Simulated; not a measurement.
**AlBClH2N: a spread of methods and bases**

Aim: run AlBClH2N under a spread of inputs, and see what each costs and gives.

The runs use an electronic-structure code, Gaussian basis; the settings change from run to run.

## Step 1: The molecule

An earlier PBE0-D4 in a triple-zeta def2 set relaxation fixed the geometry.

SMILES `[Cl][Al]1[BH][NH]1`, 6 atoms, charge 0, spin multiplicity 1.

Atoms are counted from 1 here; the program's logs count them from 0.

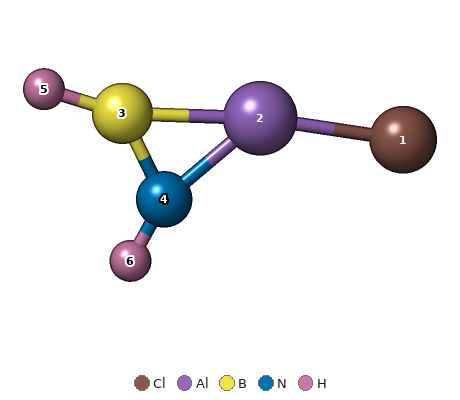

The geometry (chlorine brown, aluminium purple, boron yellow, nitrogen blue, hydrogen pink); atoms are numbered from 1 in the order of the file.

## Step 2: PBE-QIDH/def2-TZVP

Options: atoms shaken by 0.03 Å, the search for lower states set to light.

Input file in.yaml:

```yaml
crystal:
  periodic: [false, false, false]
  atoms:
    - {symbol: Cl, position_ang: [-1.339905, -2.747221, 0.634210]}
    - {symbol: Al, position_ang: [-0.313431, -1.102305, -0.166023]}
    - {symbol: B, position_ang: [0.678348, 0.579727, -0.708609]}
    - {symbol: N, position_ang: [-0.046892, 0.544497, 0.503013]}
    - {symbol: H, position_ang: [1.223726, 1.403003, -1.295918]}
    - {symbol: H, position_ang: [-0.170412, 1.308769, 1.143740]}
basis:
  gaussian: {orbitals: def2-TZVP}
hamiltonian: {xc: {name: PBE-QIDH}}
scf: {lower_state_search: light}
output: {forces: true}
```

On the command line:

```
$ dft run in.yaml --threads 2 --pin off --events-out ev --progress --plain --max-ram 4352MiB
```

Output:

```text
Functional definition: PBE-QIDH
  name "PBE-QIDH"
  cite "Brémond, Sancho-García, Pérez-Jiménez & Adamo, J. Chem. Phys. 141, 031101 (2014) doi:10.1063/1.4890314"
  cite "Perdew, Burke & Ernzerhof, Phys. Rev. Lett. 77, 3865 (1996) doi:10.1103/PhysRevLett.77.3865"
  parameter a = 3^(-1/3)
  parameter c = 1/3
  exchange = (1 - a)*pbe_x + a*exact_x
  correlation = (1 - c)*pbe_c + c*(mp2_os + mp2_ss)
938 factors; integrals over basis functions are off by at most 7.8e-4 eV
mean field evaluation 1: about -21295.9431 eV, gradient 4.8e1 eV
mean field evaluation 2: about -21296.0709 eV, gradient 4.8e1 eV
mean field evaluation 4: about -21300.8536 eV, gradient 4.2e0 eV
mean field evaluation 8: about -21300.9148 eV, gradient 2.4e-1 eV
mean field evaluation 16: about -21300.9155 eV, gradient 1.5e-4 eV
mean field -21300.91545130 eV, -782.7942045563 hartree, gradient 2.4e-6 eV, S^2 0.000000; 0 other end points of the search recorded, 0 dependent functions left out
12 core orbitals not correlated: weight in the atoms' cores, before any rotation towards them, 1.000 or more for the frozen orbitals, at most 0.000 for the correlated occupied ones
reference -21300.91546380 eV, -782.7942050157 hartree; 10, 10 occupied and 126, 126 virtual orbitals, 938 factors
second order -16.96552509 eV of doubles, -0.00000000 eV of singles
the calculation of the forces begins
Total energy: -21306.57063883 eV, -783.0020288648 hartree
Atom 0 at    -1.339905    -2.747221     0.634210 Å, force     0.104531     0.216600    -0.121765 eV/Å
Atom 1 at    -0.313431    -1.102305    -0.166023 Å, force     0.280247     0.126943    -0.047111 eV/Å
Atom 2 at     0.678348     0.579727    -0.708609 Å, force    -1.143053    -1.200991     0.702427 eV/Å
Atom 3 at    -0.046892     0.544497     0.503013 Å, force     0.123598    -0.061962    -0.249167 eV/Å
Atom 4 at     1.223726     1.403003    -1.295918 Å, force     0.616047     0.714223    -0.430143 eV/Å
Atom 5 at    -0.170412     1.308769     1.143740 Å, force     0.018629     0.205186     0.145759 eV/Å
Dipole moment:    -0.013176     0.245188     0.112560 e Å
```

It took 8.5 s on 2 threads of Arm Neoverse V1, shared host; peak memory 0.47 GiB.

Largest force 1.801 eV/Å, dipole 1.30 D.

## Step 3: B97M-V/def2-SVPD

This run has multiplicity 3.

Input file in.yaml:

```yaml
crystal:
  periodic: [false, false, false]
  atoms:
    - {symbol: Cl, position_ang: [-1.337621, -2.747468, 0.602828]}
    - {symbol: Al, position_ang: [-0.300933, -1.114918, -0.183949]}
    - {symbol: B, position_ang: [0.623215, 0.553831, -0.744095]}
    - {symbol: N, position_ang: [-0.060367, 0.545293, 0.481747]}
    - {symbol: H, position_ang: [1.252231, 1.377171, -1.332179]}
    - {symbol: H, position_ang: [-0.134426, 1.322190, 1.129447]}
basis:
  gaussian: {orbitals: def2-SVPD}
magnetization: {spin_polarized: true, initial_magnetization: 2}
hamiltonian: {xc: {name: B97M-V}}
```

Launched as before.

Output:

```text
Functional definition: B97M-V
  name "B97M-V"
  cite "Mardirossian & Head-Gordon, J. Chem. Phys. 142, 074111 (2015) doi:10.1063/1.4907719"
  cite "Becke, J. Chem. Phys. 107, 8554 (1997) doi:10.1063/1.475007"
  cite "Vydrov & Van Voorhis, J. Chem. Phys. 133, 244103 (2010) doi:10.1063/1.3521275"
  # Of w^i u^j: cxij and so on, Table III.
  parameter cx00 = 1.000
  parameter cx01 = 1.308
  parameter cx02 = 1.901
  parameter cx10 = 0.416
  parameter cx11 = 3.070
  parameter css00 = 1.000
  parameter css02 = -1.855
  parameter css10 = -5.668
  parameter css32 = -20.497
  parameter css42 = -20.364
  parameter cos00 = 1.000
  parameter cos01 = 1.573
  parameter cos03 = -6.298
  parameter cos10 = 2.535
  parameter cos32 = -6.427
  parameter b = 6.0
  parameter c = 0.01
  gx(w, u) = cx00 + cx01*u + cx02*u^2 + (cx10 + cx11*u)*w
  gss(w, u) = css00 + css02*u^2 + css10*w + (css32*w^3 + css42*w^4)*u^2
  gos(w, u) = cos00 + cos01*u + cos03*u^3 + cos10*w + cos32*w^3*u^2
  exchange = spin_sum(e_x_unif_s*gx(b97_w, b97_u_x))
  correlation = spin_sum(e_c_pw_mod_same_spin*gss(b97_w, b97_u_same))
      + integral(e_c_pw_mod_opposite_spin*gos(b97_w_opposite, b97_u_opposite)) + vv10(b, c)
967 factors; their error is unknown
mean field evaluation 1: about -21294.7501 eV, gradient 4.4e1 eV
mean field evaluation 2: about -21217.3992 eV, gradient 1.0e2 eV
mean field evaluation 4: about -21303.2204 eV, gradient 1.7e1 eV
mean field evaluation 8: about -21304.9295 eV, gradient 3.1e-1 eV
mean field evaluation 16: about -21304.8865 eV, gradient 2.2e-3 eV
mean field evaluation 32: about -21295.5129 eV, gradient 2.3e1 eV
mean field evaluation 64: about -21304.8680 eV, gradient 5.4e-1 eV
mean field -21304.88650064 eV, -782.9401379279 hartree, gradient 6.5e-6 eV, S^2 2.008167; 5 other end points of the search recorded, 0 dependent functions left out
reference -21304.88658282 eV, -782.9401409480 hartree; 23, 21 occupied and 84, 86 virtual orbitals, 967 factors
Total energy: -21304.88658282 eV, -782.9401409480 hartree
```

Wall time 25 s (2 threads of Arm Neoverse V1, shared host); peak memory 0.39 GiB.

⟨S²⟩ 2.008.

## Step 4: PBE0-DH/aug-cc-pVTZ

This run has charge -1, multiplicity 2, high accuracy.

Changes to in.yaml since step 3:

```diff
@@ -10,4 +10,7 @@
 basis:
-  gaussian: {orbitals: def2-SVPD}
-magnetization: {spin_polarized: true, initial_magnetization: 2}
-hamiltonian: {xc: {name: B97M-V}}
+  gaussian: {orbitals: aug-cc-pVTZ}
+total_charge: -1
+magnetization: {spin_polarized: true, initial_magnetization: 1}
+hamiltonian: {xc: {name: PBE0-DH}}
+accuracy: high
+output: {forces: true}
```

The command is unchanged.

Output:

```text
Functional definition: PBE0-DH
  name "PBE0-DH"
  cite "Brémond & Adamo, J. Chem. Phys. 135, 024106 (2011) doi:10.1063/1.3604569"
  cite "Perdew, Burke & Ernzerhof, Phys. Rev. Lett. 77, 3865 (1996) doi:10.1103/PhysRevLett.77.3865"
  parameter a = 1/2
  parameter c = 1/8
  exchange = (1 - a)*pbe_x + a*exact_x
  correlation = (1 - c)*pbe_c + c*(mp2_os + mp2_ss)
3444 factors; integrals over basis functions are off by at most 3.7e-9 eV
mean field evaluation 1: about -21301.6863 eV, gradient 3.3e1 eV
mean field evaluation 2: about -21301.7818 eV, gradient 3.3e1 eV
mean field evaluation 4: about -21307.6829 eV, gradient 5.7e0 eV
mean field evaluation 8: about -21308.1477 eV, gradient 7.2e-1 eV
mean field evaluation 16: about -21308.2137 eV, gradient 6.4e-2 eV
mean field evaluation 32: about -21308.2139 eV, gradient 2.1e-4 eV
mean field evaluation 64: about -21307.7417 eV, gradient 4.3e0 eV
mean field evaluation 96: about -21308.2929 eV, gradient 1.4e0 eV
mean field evaluation 128: about -21308.2841 eV, gradient 1.0e0 eV
mean field evaluation 160: about -21298.0317 eV, gradient 1.4e1 eV
mean field evaluation 192: about -21308.3151 eV, gradient 1.4e-1 eV
mean field -21308.31735251 eV, -783.0662194086 hartree, gradient 2.4e-8 eV, S^2 0.756191; 11 other end points of the search recorded, 0 dependent functions left out
12 core orbitals not correlated: weight in the atoms' cores, before any rotation towards them, 1.000 or more for the frozen orbitals, at most 0.000 for the correlated occupied ones
reference -21308.31735438 eV, -783.0662194773 hartree; 11, 10 occupied and 215, 216 virtual orbitals, 3444 factors
second order -19.93432249 eV of doubles, -0.00000000 eV of singles
the calculation of the forces begins
Total energy: -21310.80914469 eV, -783.1577910822 hartree
Atom 0 at    -1.337621    -2.747468     0.602828 Å, force    -0.662417    -0.815690     0.658588 eV/Å
Atom 1 at    -0.300933    -1.114918    -0.183949 Å, force     0.298563    -0.282185    -0.736499 eV/Å
Atom 2 at     0.623215     0.553831    -0.744095 Å, force     0.210542     0.270418    -0.193395 eV/Å
Atom 3 at    -0.060367     0.545293     0.481747 Å, force     0.119840     0.789468     0.309492 eV/Å
Atom 4 at     1.252231     1.377171    -1.332179 Å, force     0.063114     0.306498     0.088447 eV/Å
Atom 5 at    -0.134426     1.322190     1.129447 Å, force    -0.029643    -0.268509    -0.126633 eV/Å
Dipole moment:    -0.076837     0.305043     0.352248 e Å
```

Run time: 7.1 min. Hardware: 2 threads of Arm Neoverse V1, shared host; peak memory 1.9 GiB.

Largest force 1.240 eV/Å, ⟨S²⟩ 0.756.

## Step 5: B2GP-PLYP/cc-pVDZ

Options: atoms shaken by 0.08 Å, a point charge of 1.00 e beside it, the search for lower states set to off.

Input file in.yaml:

```yaml
crystal:
  periodic: [false, false, false]
  atoms:
    - {symbol: Cl, position_ang: [-1.419740, -2.849461, 0.690424]}
    - {symbol: Al, position_ang: [-0.264456, -1.089589, -0.116398]}
    - {symbol: B, position_ang: [0.435759, 0.469925, -0.790675]}
    - {symbol: N, position_ang: [0.002171, 0.536687, 0.458951]}
    - {symbol: H, position_ang: [1.177511, 1.336110, -1.215026]}
    - {symbol: H, position_ang: [-0.218897, 1.310712, 1.168951]}
basis:
  gaussian: {orbitals: cc-pVDZ, point_charges: [{charge: 1.00, position_ang: [4.676, -0.733, 0.995]}]}
hamiltonian: {xc: {name: B2GP-PLYP}}
scf: {lower_state_search: off}
output: {forces: true}
```

Launched as before.

Output:

```text
Functional definition: B2GP-PLYP
  name "B2GP-PLYP"
  cite "Karton, Tarnopolsky, Lamère, Schatz & Martin, J. Phys. Chem. A 112, 12868 (2008) doi:10.1021/jp801805p"
  cite "Becke, Phys. Rev. A 38, 3098 (1988) doi:10.1103/PhysRevA.38.3098"
  cite "Lee, Yang & Parr, Phys. Rev. B 37, 785 (1988) doi:10.1103/PhysRevB.37.785"
  parameter a = 0.65
  parameter c = 0.36
  exchange = (1 - a)*b88_x + a*exact_x
  correlation = (1 - c)*lyp_c + c*(mp2_os + mp2_ss)
these checks for a lower state are left out or cut short: starts, cluster_reference, orbital_swaps, neighbouring_geometries, increment
732 factors; integrals over basis functions are off by at most 7.0e-4 eV
mean field evaluation 1: about -21297.0850 eV, gradient 4.5e1 eV
mean field evaluation 2: about -21297.1823 eV, gradient 4.5e1 eV
mean field evaluation 4: about -21301.7072 eV, gradient 4.0e0 eV
mean field evaluation 8: about -21301.7606 eV, gradient 6.6e-2 eV
mean field evaluation 16: about -21301.7606 eV, gradient 3.8e-5 eV
mean field -21301.76059153 eV, -782.8252628867 hartree, gradient 5.2e-6 eV, S^2 0.000000; 0 other end points of the search recorded, 0 dependent functions left out
12 core orbitals not correlated: weight in the atoms' cores, before any rotation towards them, 1.000 or more for the frozen orbitals, at most 0.000 for the correlated occupied ones
reference -21301.76070583 eV, -782.8252670874 hartree; 10, 10 occupied and 52, 52 virtual orbitals, 732 factors
second order -13.91843147 eV of doubles, -0.00000000 eV of singles
the calculation of the forces begins
Total energy: -21306.77134116 eV, -783.0094045394 hartree
Atom 0 at    -1.419740    -2.849461     0.690424 Å, force     1.110974     1.458784    -0.608785 eV/Å
Atom 1 at    -0.264456    -1.089589    -0.116398 Å, force    -2.798628    -5.401764     0.894598 eV/Å
Atom 2 at     0.435759     0.469925    -0.790675 Å, force     4.161899     3.271164    -4.012626 eV/Å
Atom 3 at     0.002171     0.536687     0.458951 Å, force    -2.865057     2.044655     6.165764 eV/Å
Atom 4 at     1.177511     1.336110    -1.215026 Å, force    -0.477572    -0.286665    -0.797658 eV/Å
Atom 5 at    -0.218897     1.310712     1.168951 Å, force     0.878370    -1.113717    -1.594644 eV/Å
Dipole moment:    -0.190779     0.272668     0.168325 e Å
Checks for a lower state left out: starts, cluster_reference, orbital_swaps, neighbouring_geometries, increment
```

Wall time 3.5 s (2 threads of Arm Neoverse V1, shared host).

Largest force 7.100 eV/Å, dipole 1.79 D.

(Continued in part 2 of 2.)
